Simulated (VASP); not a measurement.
# Atomic motion in the optical modes of CoSi

CoSi in the cubic space group P2₁3. The arrows show how the atoms move in two of the vibrations at the zone centre; half a period later all arrows turn round. Modes computed with r²SCAN+U in VASP (6 × 6 × 6 k-points), at the computed lattice constants.

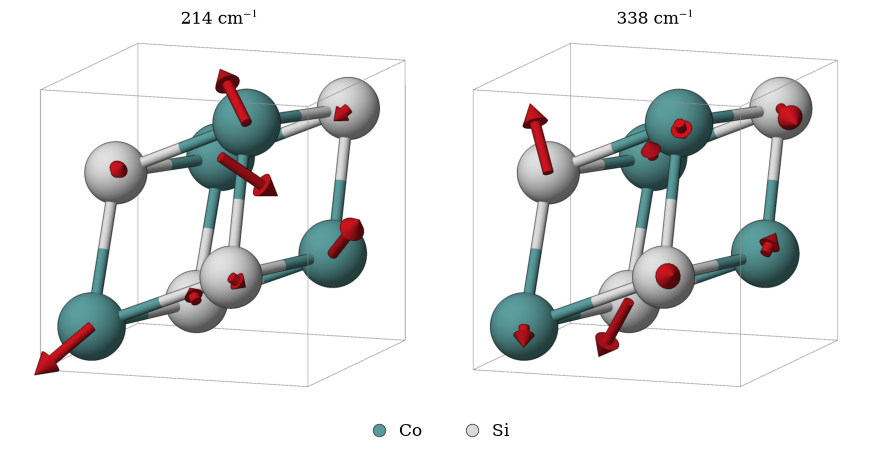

The mode at 214 cm⁻¹: Co has 97 % of the kinetic energy. The mode at 338 cm⁻¹ is threefold, so the motion can also point elsewhere; in it Si has 75 % of the kinetic energy.

The run is spin-polarised.

The run (VASP, finite displacements, r2SCAN+U, spin-polarised, CoSi, 8 atoms, k-mesh 6×6×6, cutoff 450 eV) took 7.8 min on 8 MPI ranks of Intel Xeon 6975P-C (Granite Rapids), shared host.
